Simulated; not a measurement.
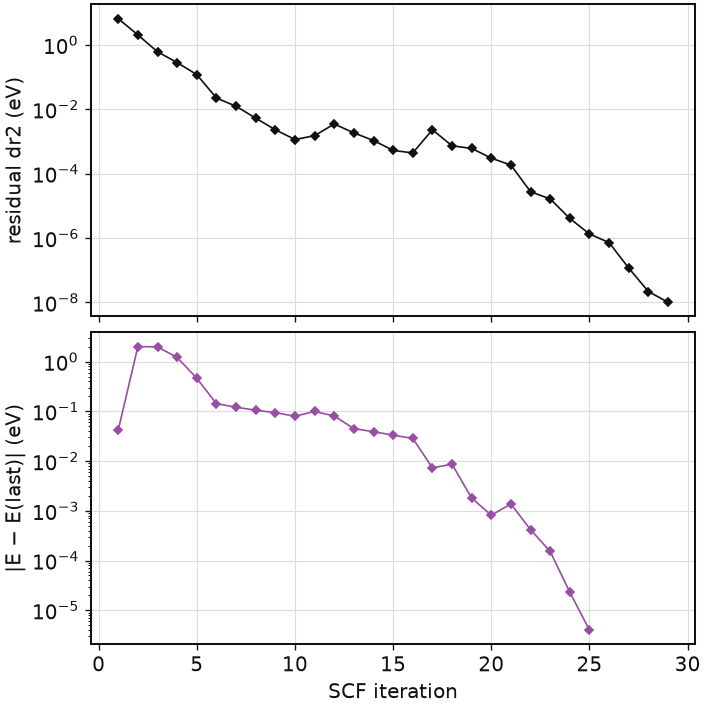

The plot shows the SCF iterations of a calculation: density residual dr2, distance of the Harris–Foulkes energy from its last value. Energy differences below 3 × 10⁻⁶ eV aren't drawn. dr2 is the charge part; the magnetisation has a residual of its own.

Program: an electronic-structure code.

```
crystal:
  lattice:
    - [-3.887335464, 3.887335464, 0.0]
    - [0.0, 3.887335464, -3.887335464]
    - [-3.887335464, 0.0, -3.887335464]
  atoms:
    - { symbol: Ti, position: [0.5, 0.5, 0.5] }
    - { symbol: Ti, position: [0.0, 0.0, 0.0] }
    - { symbol: V, position: [0.5, 0.0, 0.0], spin: 2.0 }
    - { symbol: Al, position: [0.0, 0.5, 0.5] }
    - { symbol: V, position: [0.5, 0.5, 0.0], spin: 2.0 }
    - { symbol: V, position: [0.0, 0.0, 0.5], spin: 2.0 }
    - { symbol: V, position: [0.0, 0.5, 0.0], spin: 2.0 }
    - { symbol: V, position: [0.5, 0.0, 0.5], spin: 2.0 }
basis:
  ecutwfc: 500
kpoints:
  mp_grid: { grid: [8, 8, 8] }
hamiltonian:
  xc: r2scan
scf:
  occupations: { method: gaussian, width: 0.1 }
output:
  forces: true
  stress: true
  eigenvalues: true
  populations: true
magnetization:
  spin_polarized: true
relax:
  adjacent_minimum: "off"
  f_tol: 0.015
  max_steps: 60
  cell: { stress_tol: 0.15 }
```

Run as:
```bash
dft run input.yaml --threads 1 --pin off --max-ram 2560MiB --backend cpu --events-out ev --progress --plain --runs-dir out
```

Q: Was self-consistency reached?

A: It did not finish: the time limit cut it off after 29 iterations. The residual is still falling at the last step (down to 10⁻⁸).

Q: What is the residual at the start and at the end?

A: It starts near 6 and ends near 10⁻⁸ eV.

Time and hardware: a run of the r2SCAN cell relaxation behind this (8 atoms in its input) was stopped at its time limit after 6.1 min of wall time on one thread of Arm Neoverse V2, with a peak memory of 1.3 GiB. The host was shared with other jobs. The program was a development build.
